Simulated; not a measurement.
# CeBRh3 (Pm-3m): electron–phonon coupling and resistivity, part 2 of 3

Wanted: the electron–phonon coupling λ, α²F(ω) and the phonon-limited resistivity of CeBRh3 (Pm-3m), on meshes from cheap to dear.

DFT PBEsol, scalar-relativistic, plane waves, PAW, the trivalent lanthanide norm-conserving with 4f in the core; PAW set nc+soft_1.

So far. Step 2 (Relaxation): The largest force is now zero by symmetry and the largest stress component 0.033 GPa, small enough for phonons. The relaxed cell has a = 4.232 Å (conventional setting).

**3. Coupling and resistivity: q 2×2×2, k 4×4×4, scattering 8×8×8**

The cheapest meshes give a first estimate and the cost of a run.

Input file input.yaml:

```yaml
crystal:
  lattice:
    - [4.2315271803, 0.0, 0.0]
    - [0.0, 4.2315271803, 0.0]
    - [0.0, 0.0, 4.2315271803]
  atoms:
    - { symbol: Ce, position: [0.0, 0.0, 0.0] }
    - { symbol: B, position: [0.5, 0.5, 0.5] }
    - { symbol: Rh, position: [0.0, 0.5, 0.5] }
    - { symbol: Rh, position: [0.5, 0.0, 0.5] }
    - { symbol: Rh, position: [0.5, 0.5, 0.0] }
kpoints:
  mp_grid: { grid: [4, 4, 4] }
hamiltonian:
  xc: pbesol
  pseudopotentials:
    kind: paw
    paw:
      Ce: "pseudopotentials/pbe/nc/lanthanide_3plus/Ce.nc.paw"
      folder: soft_1
    xc_functional: pbe
scf:
  occupations: { method: methfessel_paxton, width: 0.2 }
output:
  eigenvalues: true
phonons:
  method: dfpt
  qmesh: [2, 2, 2]
  temperatures: { t_max: 1000, t_step: 50 }
  qpath:
    path:
      - [[0.0, 0.0, 0.0], [0.0, 0.5, 0.0], [0.5, 0.5, 0.0], [0.0, 0.0, 0.0], [0.5, 0.5, 0.5], [0.0, 0.5, 0.0]]
      - [[0.5, 0.5, 0.5], [0.5, 0.5, 0.0]]
    npoints: 10
  electrical_resistivity:
    mesh: [8, 8, 8]
    temperatures: [20.0, 50.0, 80.0, 100.0, 150.0, 200.0, 273.0, 300.0, 400.0, 500.0, 600.0, 800.0]
  superconductivity: { mesh: [8, 8, 8], eliashberg_equations: false }
  electron_occupations: "off"
```

Command:

```
$ dft run input.yaml --threads 8 --pin off --max-ram 20480MiB --backend cpu --events-out ev --progress --plain --runs-dir out
```

Numbers of over 12 decimals in the logs are rounded to 6 here.

Log:

```text
[...]
Crystal: 5 atoms, lattice volume = 75.769 Å³
Basis set: ecut = 653.07327 eV, 2897 PW (Γ), exchange–correlation on 72×72×72 points (8 copies of the dense FFT grid, shifted against one another)
Bands: 39, of which v1, the nominal top of the filled ones, is band 33 counted from 1 (32 counted from 0)
Symmetry: 48 space group operations
k-points: 10 of 64
[...]
SCF iter   1: F=—  HF=-20150.962533 eV  |F-HF|=—  |Δ(HF+E_count)|=         —  Δρ=2.04e-1  dr2=4.78e1  ethr=3.10e-3  ⟨swp⟩=5.2  Hψ=1249  notcnv=0
[...]
SCF iter  11: F=-20142.757907 eV  HF=-20142.757907 eV  |F-HF|=1.09e-11  |Δ(HF+E_count)|=  1.09e-11  S|Δr|=    0.00e0  Δρ=6.16e-8  dr2=3.01e-12  ethr=1.00e-12  ⟨swp⟩=9.8  Hψ=1879  notcnv=0
SCF 1 converged in 11 iterations: F = -20142.757907 eV  dr2 = 3.01e-12
[...]
phonons: the bands overlap, so this run is a metal and interpolates without the dipole-dipole term. If the crystal is really an insulator or semiconductor, its LO-TO splitting is missing
NSCF: frozen V_eff on 10 k-points
[...]
DFPT response loops at q = (0, 0, 0) (fractional): preconditioner auto → Kerker (q_TF=auto, 2.659 Å⁻¹) (partly filled bands, converged f_vac=0.000); β = 1.00, the filter's whole step (`scf.mixing.beta` (0.50) is not read by the response loops under this deck's `scf.mixing.preconditioner`; to damp them name `kerker` or `kerker_dos`, under which they read `scf.mixing.beta`, and type it under 1.00, their step now; both keys bind the ground state too); Broyden in place of MSR1
[...]
SCF iter   1: F=—  HF=-20150.962533 eV  |F-HF|=—  |Δ(HF+E_count)|=         —  Δρ=2.04e-1  dr2=4.78e1  ethr=3.10e-3  ⟨swp⟩=5.2  Hψ=1249  notcnv=0
[...]
SCF iter  11: F=-20142.757907 eV  HF=-20142.757907 eV  |F-HF|=3.64e-12  |Δ(HF+E_count)|=  1.09e-11  S|Δr|=    0.00e0  Δρ=6.14e-8  dr2=2.97e-12  ethr=1.00e-12  ⟨swp⟩=3.0  Hψ=879  notcnv=0
SCF 2 converged in 11 iterations: F = -20142.757907 eV  dr2 = 2.97e-12
[...]
SCF converged after 11 iterations
Stability not checked: this state was not tested for a lower state beside it, because cold or Methfessel-Paxton smearing, or corrected tetrahedra, fill the levels in a way that the test cannot read (fill_not_monotonic; see scf.lower_state_search)
Free energy (F): -20142.757907 eV
[...]
Internal energy: -20142.766269 eV  (E = F + TS)
E sigma→0 (E₀):  -20142.759998 eV
Entropy (-TS):   0.008362 eV (1.672 meV/atom)
Fermi energy:    17.836769 eV
[...]
--- Band table (eV; the first three rows and the last of 10) ---
  k-point 0: bands = [... 29 lower, 17.3645, 17.3645, 18.0994, 18.1220, 18.1220, 18.1220, 21.5293, 21.5293, ... 2 higher]
  k-point 1: bands = [... 29 lower, 16.6741, 17.4726, 17.6861, 18.1231, 19.2607, 19.2607, 21.2832, 22.3034, ... 2 higher]
  k-point 2: bands = [... 29 lower, 16.8537, 16.8537, 17.1339, 18.1241, 19.5553, 19.5553, 20.9968, 21.6368, ... 2 higher]
  k-point 9: bands = [... 29 lower, 17.9565, 17.9565, 17.9565, 19.9006, 19.9006, 19.9006, 20.6579, 20.6579, ... 2 higher]
--- Phonons (Γ-DFPT): 4 representative perturbations + reference (Σ response iterations 17) ---
  ASR residual: 4.536e-5 → 0.000e0 eV/Å²; symmetrization residual: 9.572e-7 eV/Å²
  ASR residual per site (eV/Å²): 1.08e-5 4.43e-6 4.54e-5 4.54e-5 4.54e-5
  Γ frequencies (cm⁻¹): 0.00 0.00 0.00 92.46 92.46 92.46 154.09 154.09 154.09 172.07 172.07 172.07 483.23 483.23 483.23
--- Phonons (arbitrary-q DFPT): 4 irreducible q on the 2×2×2 mesh ---
  q = [0.0000, 0.0000, 0.0000] (star 1, of the zone-centre solve; hermiticity 1.49e-7, symmetrization 2.82e-12): -0.00 0.00 0.00 92.46 92.46 92.46 154.09 154.09 154.09 172.07 172.07 172.07 483.23 483.23 483.23
  q = [0.0000, 0.0000, -0.5000] (star 3, 9 solved perturbations in 216 linear systems a pass and spin channel, the states on 27 of 64 k-point pairs; hermiticity 1.33e-7, symmetrization 2.71e-10): 89.30 89.30 89.31 89.31 142.37 142.37 149.42 159.13 160.14 166.60 166.60 193.13 487.22 487.22 608.24
[...]
sum rule: each row above includes the acoustic sum rule's correction from the zone centre's row sums; it moved no ω² by more than (0.35 cm⁻¹)²
  mesh force constants: q→R imaginary residual 1.01e-17; ASR residual 4.536e-5 → 0.000e0 eV/Å²; symmetrization residual 8.882e-15 eV/Å²
  interpolated dispersion: 62 rows × 15 modes
  density of states and harmonic sums: on the 16×16×16 q-mesh, interpolated from the force constants of a 2×2×2 supercell (no non-analytic term)
  largest difference from the sums on the solved wave vectors: F 5.84e-2 eV, S 9.07e-5 and C_V 3.22e-5 eV/K
  zero-point energy: 0.206720 eV/cell   skipped modes (ω ≤ 0): 3   left out of the sums: 4.88e-5 of the cell's modes: C_V's classical limit lies that fraction below 3 k_B per atom; for a crystal, a wire or a layer, F and S can be off by more, and a phonons.interpolated_qmesh denser along its periods is the remedy for the sampling
--- Electrical resistivity: potentials and phonons of a 2×2×2 supercell ---
  scattering by harmonic phonons alone, with no dipole-dipole term; scattering by other electrons, impurities, surfaces and spin disorder is left out, and so is spin–orbit coupling
  the resistivity is that of a variational response, whose dependence on the energy is improved iteratively
  at the Fermi level of each mesh (of a tensor a third of its trace):
           mesh   spin    states/(eV spin)  plasma energy (eV)         λ      λ_tr    ħω_log (meV)
          8×8×8                     2.0491              4.0253    0.2596    0.2783          16.923
          4×4×4                     1.2315              2.9325    0.1893    0.1923          17.002
  resistivity on the deck's mesh, µΩ·cm:
     T (K)       trace/3  mesh converged            xx            yy            zz    lowest order   relaxation time
     20.00     2.1560e-2              no     2.1560e-2     2.1560e-2     2.1560e-2       4.4237e-2         2.2564e-2
     50.00     9.6723e-1              no     9.6722e-1     9.6723e-1     9.6723e-1        1.2637e0         9.2183e-1
     80.00      3.0979e0              no      3.0979e0      3.0979e0      3.0979e0        3.4571e0          2.8907e0
    100.00      4.6550e0              no      4.6550e0      4.6550e0      4.6550e0        5.0005e0          4.3282e0
    150.00      8.4588e0              no      8.4588e0      8.4588e0      8.4588e0        8.8208e0          7.8580e0
    200.00      1.2151e1              no      1.2151e1      1.2151e1      1.2151e1        1.2585e1          1.1301e1
    273.00      1.7441e1              no      1.7441e1      1.7441e1      1.7441e1        1.8029e1          1.6249e1
    300.00      1.9369e1              no      1.9369e1      1.9369e1      1.9369e1        2.0033e1          1.8053e1
    400.00      2.6318e1              no      2.6318e1      2.6318e1      2.6318e1        2.7408e1          2.4582e1
    500.00      3.2842e1              no      3.2842e1      3.2842e1      3.2842e1        3.4715e1          3.0621e1
    600.00      3.8765e1              no      3.8765e1      3.8765e1      3.8765e1        4.1974e1          3.6070e1
    800.00      4.8428e1              no      4.8428e1      4.8428e1      4.8428e1        5.6382e1          4.4691e1
  mean free path at 20 K (of a tensor a third of its trace): 11867 nm by what each carries, 5868 by the Fermi surface alone
  Hall coefficient in a weak field at 20 K (a third of the trace): 8.261e-10 m³/C (as a tensor it moves by 35.5 % between the two finest meshes); by each state's relaxation time: 8.639e-10 m³/C; by a constant relaxation time: 4.851e-10 m³/C
[...]
the resistivity times a path that all electrons share, by the Fermi surface of the deck's mesh alone (a third of the trace): 1.265e-15 Ω·m²
  not converged in the mesh (λ; λ_tr; the resistivity at 20 K by 9.61 %; the resistivity at 50 K by 15.32 %; the resistivity at 80 K by 20.96 %; the resistivity at 100 K by 22.13 %; the resistivity at 150 K by 21.89 %; the resistivity at 200 K by 20.84 %; the resistivity at 273 K by 20.62 %; the resistivity at 300 K by 20.81 %; the resistivity at 400 K by 22.26 %; the resistivity at 500 K by 25.18 %; the resistivity  [...]
  vibrations of 8 cells: unjudged by the run; compare a larger repeat
  the changes of the potential over all sites missed a rigid shift's by 0.00 % (the site terms' by 0.04 %)
  between the force constants' wavevectors the phonons are obtained by Fourier interpolation alone: phonons.electron_occupations is off
--- Superconductivity: potentials and phonons of a 2×2×2 supercell ---
  pairing by harmonic phonons, in the closed forms alone; spin fluctuations are left out, and so is spin–orbit coupling
           mesh         λ    ħω_log (meV)  μ* declared at (meV)
          8×8×8    0.2596          16.923               25.412
          4×4×4    0.1893          17.002               23.656
  λ by the species' shares of the modes' patterns: Ce 0.0577, B 0.0237, Rh 0.1781
  transition temperature on the deck's mesh (K), isotropic and anisotropic, restricted to the Fermi surface (FSR) and over the full bandwidth (FBW), and the last with the density of states resolved in a narrower window:
        μ*   McMillan   Allen–Dynes      iso. FSR      iso. FBW    aniso. FSR    aniso. FBW  narrow window
      0.08      0.063         0.064             -             -             -             -              -
      0.10      0.018         0.018             -             -             -             -              -
      0.12      0.003         0.003             -             -             -             -              -
      0.13      0.001         0.001             -             -             -             -              -
      0.14      0.000         0.000             -             -             -             -              -
      0.16      0.000         0.000             -             -             -             -              -
      0.20      0.000         0.000             -             -             -             -              -
  not judged without the Eliashberg equations: between neighbouring meshes, the two finest first, λ moves by 27.06 %
  vibrations of 8 cells: unjudged by the run; compare a larger repeat
[...]
```

It took 96 s on 8 threads of Arm Neoverse V1, shared host; peak memory 1.5 GiB.

In the SCF lines HF is the Harris–Foulkes energy and dr2 the Hartree energy of the density residual, in eV; the loop may stop once dr2 is under the threshold and the program's other checks hold. Hψ counts applications of the Hamiltonian.

This step gave:

```
zero point energy                                                              : 0.2067 eV/cell
share of imaginary modes in the plain interpolation between solved wavevectors : 0
highest frequency, solved or plainly interpolated                              : 619.8 cm⁻¹
Debye temperature (second moment)                                              : 517 K
resistivity at 300 K                                                           : 19.37 μΩ cm
coupling constant λ                                                            : 0.2596
density of states at the Fermi level                                           : 2.049 states/eV a spin and cell
log mean phonon energy ħω_log                                                  : 16.92 meV
transport coupling constant λ_tr                                               : 0.2783, 0.2783, 0.2783 (xx, yy, zz)
Drude plasma energy                                                            : 4.025, 4.025, 4.025 eV (xx, yy, zz)
resistivity times mean free path                                               : 12.65, 12.65, 12.65 × 10⁻¹⁶ Ω m² (xx, yy, zz)
second-moment phonon energy ħω₂                                                : 25.41 meV
```

Resistivity, by row:

```
T (K)  ρ_xx (μΩ cm)     ρ_yy     ρ_zz  ρ by Ziman's lowest order, mean  ρ by relaxation times, mean  within 2 % of the coarser mesh
   20       0.02156  0.02156  0.02156                          0.04424                      0.02256                              no
   50        0.9672   0.9672   0.9672                            1.264                       0.9218                              no
   80         3.098    3.098    3.098                            3.457                        2.891                              no
  100         4.655    4.655    4.655                            5.001                        4.328                              no
  150         8.459    8.459    8.459                            8.821                        7.858                              no
  200         12.15    12.15    12.15                            12.58                         11.3                              no
  273         17.44    17.44    17.44                            18.03                        16.25                              no
  300         19.37    19.37    19.37                            20.03                        18.05                              no
  400         26.32    26.32    26.32                            27.41                        24.58                              no
  500         32.84    32.84    32.84                            34.72                        30.62                              no
  600         38.77    38.77    38.77                            41.97                        36.07                              no
  800         48.43    48.43    48.43                            56.38                        44.69                              no
```

By its own test the run is not converged in the mesh. λ = 0.260 and 19.4 μΩ cm at 300 K. The run's own test puts 21 % between its two finest meshes on the component of the resistivity at 300 K that moves most, so it is not converged. By the run's own test λ moves by 27 % between its two finest scattering meshes.

**4. Electron–phonon run: q 2×2×2, k 6×6×6, scattering 8×8×8**

The next rung changes the k mesh of the density and its response; the phonon self-energy between the q points, now taken in.

input.yaml, as its differences from that of step 3:

```diff
@@ -12,3 +12,3 @@
 kpoints:
-  mp_grid: { grid: [4, 4, 4] }
+  mp_grid: { grid: [6, 6, 6] }
 hamiltonian:
@@ -37,3 +37,2 @@
     temperatures: [20.0, 50.0, 80.0, 100.0, 150.0, 200.0, 273.0, 300.0, 400.0, 500.0, 600.0, 800.0]
-  superconductivity: { mesh: [8, 8, 8], eliashberg_equations: false }
-  electron_occupations: "off"
+  superconductivity: { mesh: [8, 8, 8] }
```

Log:

```text
[...]
Crystal: 5 atoms, lattice volume = 75.769 Å³
Basis set: ecut = 653.07327 eV, 2897 PW (Γ), exchange–correlation on 72×72×72 points (8 copies of the dense FFT grid, shifted against one another)
Bands: 39, of which v1, the nominal top of the filled ones, is band 33 counted from 1 (32 counted from 0)
Symmetry: 48 space group operations
k-points: 20 of 216
[...]
not converged in the mesh (λ): between neighbouring meshes, the two finest first, λ moves by 25.18 % and the anisotropic transition temperature over the full bandwidth at μ* = 0.13 by nothing (neither mesh has one); converged means that the two finest part by at most 2.00 % and 5.00 %
  vibrations of 8 cells: unjudged by the run; compare a larger repeat
[...]
[key lines of the parts left out:]
SCF converged after 11 iterations
Free energy (F): -20142.711101 eV
Fermi energy:    17.897375 eV
```

The job ended after 4.1 min (8 threads; peak memory 3.5 GiB).

This step gave:

- zero point energy: 0.2029 eV/cell
- highest frequency, solved or plainly interpolated: 602.7 cm⁻¹
- Debye temperature (second moment): 509 K
- resistivity at 300 K: 20.17 μΩ cm
- coupling constant λ: 0.2638
- density of states at the Fermi level: 2.028 states/eV a spin and cell
- log mean phonon energy ħω_log: 15.63 meV
- transport coupling constant λ_tr: 0.2891, 0.2891, 0.2891 (xx, yy, zz)
- Drude plasma energy: 4.032, 4.032, 4.032 eV (xx, yy, zz)
- resistivity times mean free path: 12.71, 12.71, 12.71 × 10⁻¹⁶ Ω m² (xx, yy, zz)
- second-moment phonon energy ħω₂: 23.24 meV

By its own test the run is not converged in the mesh. λ = 0.264 and 20.2 μΩ cm at 300 K, against 0.260 and 19.4 in the run with q 2×2×2, k 4×4×4, scattering 8×8×8 (+1.6 % and +4.1 %). The run's own test puts 24 % between its two finest meshes on the component of the resistivity at 300 K that moves most, more than that change; on the next coarser mesh the mean ρ changes by +7.2 % between the two runs, against +4.1 % on the finest. By the run's own test λ moves by 25 % between its two finest scattering meshes.

**5. Electron–phonon run: scattering mesh 12×12×12**

The next rung changes the scattering mesh, which samples the Fermi surface.

input.yaml, as its differences from that of step 4:

```diff
@@ -35,4 +35,4 @@
   electrical_resistivity:
-    mesh: [8, 8, 8]
+    mesh: [12, 12, 12]
     temperatures: [20.0, 50.0, 80.0, 100.0, 150.0, 200.0, 273.0, 300.0, 400.0, 500.0, 600.0, 800.0]
-  superconductivity: { mesh: [8, 8, 8] }
+  superconductivity: { mesh: [12, 12, 12] }
```

Log:

```text
[...]
Crystal: 5 atoms, lattice volume = 75.769 Å³
Basis set: ecut = 653.07327 eV, 2897 PW (Γ), exchange–correlation on 72×72×72 points (8 copies of the dense FFT grid, shifted against one another)
Bands: 39, of which v1, the nominal top of the filled ones, is band 33 counted from 1 (32 counted from 0)
Symmetry: 48 space group operations
k-points: 20 of 216
[...]
0.14      0.000         0.000    none_found    none_found    none_found    none_found     none_found
      0.16      0.000         0.000    none_found    none_found    none_found    none_found     none_found
      0.20      0.000         0.000    none_found    none_found    none_found    none_found     none_found
  none_found: no transition down to 0.1 K
[...]
vibrations of 8 cells: unjudged by the run; compare a larger repeat
[...]
[key lines of the parts left out:]
SCF converged after 11 iterations
Free energy (F): -20142.711101 eV
Fermi energy:    17.897375 eV
```

It took 4.4 min on 8 threads; peak memory 3.5 GiB.

Numbers from this step:

| Property | Result |
| --- | --- |
| resistivity at 300 K | 19.9 μΩ cm |
| coupling constant λ | 0.2585 |
| density of states at the Fermi level | 2.11 states/eV a spin and cell |
| log mean phonon energy ħω_log | 15.52 meV |
| transport coupling constant λ_tr | 0.2871, 0.2871, 0.2871 (xx, yy, zz) |
| Drude plasma energy | 3.953, 3.953, 3.953 eV (xx, yy, zz) |
| resistivity times mean free path | 12.33, 12.33, 12.33 × 10⁻¹⁶ Ω m² (xx, yy, zz) |
| second-moment phonon energy ħω₂ | 23.34 meV |

Solved on the 2×2×2 mesh alone; all other wavevectors are interpolated. Phonon branches along the path, in cm⁻¹:

```
    point  branch 1  branch 2  branch 3  branch 4  branch 12  branch 13  branch 14  branch 15
        Γ         0         0         0        95        171        479        479        479
        X        86        86        87        87        191        482        482        603
        M        97        97       100       127        223        481        602        602
        Γ         0         0         0        95        171        479        479        479
        R        78        78        78       137        239        599        599        599
        X        86        86        87        87        191        482        482        603
jump to R        78        78        78       137        239        599        599        599
        M        97        97       100       127        223        481        602        602
```

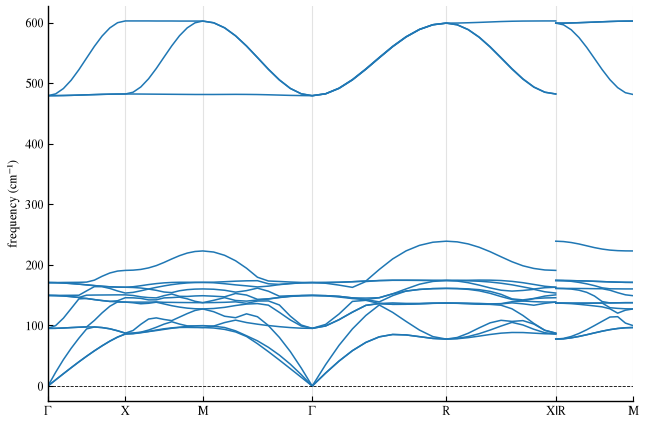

Phonon branches along the path.

By its own test the run is not converged in the mesh. λ = 0.259 and 19.9 μΩ cm at 300 K, against 0.264 and 20.2 in the run with q 2×2×2, k 6×6×6, scattering 8×8×8 (-2.0 % and -1.3 %). The run's own test puts 18 % between its two finest meshes on the component of the resistivity at 300 K that moves most, more than that change. By the run's own test λ moves by 20 % between its two finest scattering meshes.

(Continued in part 3 of 3.)

[Logs are printed without paths, hosts, clocks, repeated set-up lines and the standing remarks that a program may print on its own settings, such as how far it seeks lower states.]

[Hosts, paths, dates, database ids (printed as entryN), source tags and the programs' standing remarks are cut or masked in the printed files.]
